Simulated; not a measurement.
## Single-point calculation, with input and output: Li$_{6}$Si$_{2}$ (charge +1)

Li$_{6}$Si$_{2}$, charge +1, multiplicity 2, computed with UKS CAM-B3LYP-d4/def2-mTZVP.

The geometry comes from this level: r2SCAN-D4/def2-SVP. Figures and captions count atoms from 1; the log counts them from 0 in places.

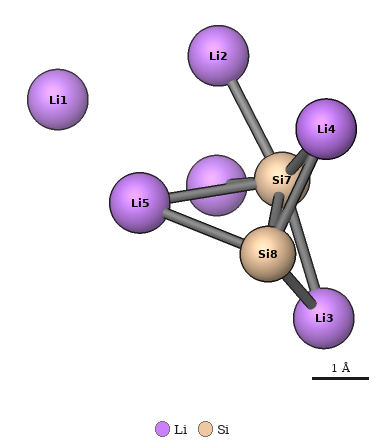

Figure 1. The structure (ball-and-stick view, seen at a tilt; atoms are numbered from 1 in the order of the input). Sticks mark near contacts. Bond lengths as drawn: Li–Si 2.51 to 2.75 Å and Si–Si 2.27 Å.

The input
```yaml
crystal:
  periodic: [false, false, false]
  atoms:
    - {symbol: Li, position_ang: [-1.181101, 3.105152, 1.961118]}
    - {symbol: Li, position_ang: [-0.201986, 2.042253, -0.958863]}
    - {symbol: Li, position_ang: [-0.753420, -2.930610, -0.111045]}
    - {symbol: Li, position_ang: [2.134059, -0.607263, -2.058385]}
    - {symbol: Li, position_ang: [0.795413, 0.311545, 1.553590]}
    - {symbol: Li, position_ang: [-2.188863, 0.450421, 0.376943]}
    - {symbol: Si, position_ang: [-0.117903, -0.512686, -0.789372]}
    - {symbol: Si, position_ang: [1.513800, -1.858812, 0.026003]}
basis:
  gaussian: {orbitals: def2-mTZVP, nuclear_model: gaussian}
total_charge: 1
magnetization: {spin_polarized: true, initial_magnetization: 1}
hamiltonian: {xc: {name: CAM-B3LYP}, dispersion: d4}
scf: {omitted_lower_state_checks: [starts]}
output: {forces: true}
```

Command:
```bash
dft run in.yaml --threads 4 --pin off --events-out ev --progress --plain --max-ram 3916MiB
```

Log
```
Functional definition: CAM-B3LYP
  name "CAM-B3LYP"
  cite "Yanai, Tew & Handy, Chem. Phys. Lett. 393, 51 (2004) doi:10.1016/j.cplett.2004.06.011"
  cite "Iikura, Tsuneda, Yanai & Hirao, J. Chem. Phys. 115, 3540 (2001) doi:10.1063/1.1383587"
  cite "Becke, Phys. Rev. A 38, 3098 (1988) doi:10.1103/PhysRevA.38.3098"
  cite "Lee, Yang & Parr, Phys. Rev. B 37, 785 (1988) doi:10.1103/PhysRevB.37.785"
  cite "Vosko, Wilk & Nusair, Can. J. Phys. 58, 1200 (1980) doi:10.1139/p80-159"
  parameter alpha = 0.19
  parameter beta = 0.46
  parameter omega = 0.33/bohr
  parameter ac = 0.81
  # Exact exchange under (alpha + beta erf(omega r))/r, Becke's under what is left of 1/r.
  exchange = (1 - alpha - beta)*b88_x + beta*b88_x_sr(omega) + alpha*exact_x + beta*exact_x_lr(omega)
  correlation = (1 - ac)*vwn5_c + ac*lyp_c
these checks for a lower state are left out or cut short: starts
974 factors; integrals over basis functions are off by at most 7.1e-4 eV
408 factors; integrals over basis functions are off by at most 4.0e-5 eV
mean field evaluation 1: about -16955.9672 eV, gradient 4.0e1 eV
mean field evaluation 2: about -16754.3562 eV, gradient 1.1e2 eV
mean field evaluation 4: about -16971.1971 eV, gradient 1.8e1 eV
mean field evaluation 8: about -16975.9722 eV, gradient 3.9e-1 eV
mean field evaluation 16: about -16976.1874 eV, gradient 7.4e-2 eV
mean field evaluation 32: about -16976.1889 eV, gradient 1.2e-3 eV
mean field -16976.18891525 eV, -623.8634357615 hartree, gradient 4.1e-6 eV, S^2 0.766175; 0 other end points of the search recorded, 0 dependent functions left out
the calculation of the forces begins
reference -16976.18907306 eV, -623.8634415607 hartree; 23, 22 occupied and 69, 70 virtual orbitals, 974 factors
Total energy: -16976.39716892 eV, -623.8710889427 hartree
Atom 0 at    -1.181101     3.105152     1.961118 Å, force     0.019818    -0.108203    -0.105968 eV/Å
Atom 1 at    -0.201986     2.042253    -0.958863 Å, force    -0.055985    -0.067154     0.127473 eV/Å
Atom 2 at    -0.753420    -2.930610    -0.111045 Å, force     0.066274     0.084608     0.001225 eV/Å
Atom 3 at     2.134059    -0.607263    -2.058385 Å, force    -0.053545    -0.014529     0.079070 eV/Å
Atom 4 at     0.795413     0.311545     1.553590 Å, force    -0.048051     0.117792     0.068908 eV/Å
Atom 5 at    -2.188863     0.450421     0.376943 Å, force     0.130672     0.076727    -0.001848 eV/Å
Atom 6 at    -0.117903    -0.512686    -0.789372 Å, force     0.251124    -0.269763     0.065422 eV/Å
Atom 7 at     1.513800    -1.858812     0.026003 Å, force    -0.310307     0.180520    -0.234284 eV/Å
Dipole moment:    -0.862850     1.227287     0.190693 e Å
Checks for a lower state left out: starts
```

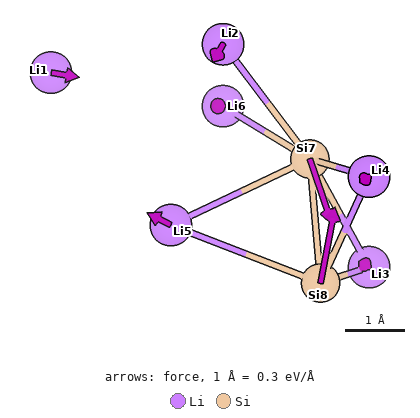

Figure 2. Forces on the atoms as pink arrows (ball-and-stick view, seen at an oblique angle; atoms are numbered from 1 in the order of the input). The largest act on Si8 (0.43 eV/Å); Si7 (0.37 eV/Å); Li1, Li2, Li6 (0.15 eV/Å); Li5 (0.14 eV/Å). The geometry is not a stationary point of this energy.

Key numbers

```json
{"quantity": "outcome", "value": "converged"}
{"quantity": "total energy", "value": "−16976.3972 eV"}
{"quantity": "mean-field energy", "value": "−16976.1891 eV"}
{"quantity": "dispersion energy", "value": "−0.2081 eV"}
{"quantity": "⟨S²⟩", "value": "0.766"}
{"quantity": "SCF solution under orbital rotations", "value": "stable"}
{"quantity": "largest force (length of the vector)", "value": "0.429 eV/Å"}
{"quantity": "hardware", "value": "4 threads of AMD EPYC, 23 GiB of memory available, shared host"}
{"quantity": "wall time", "value": "8.5 s (CPU time 30 s)"}
{"quantity": "peak memory", "value": "0.37 GiB"}
```
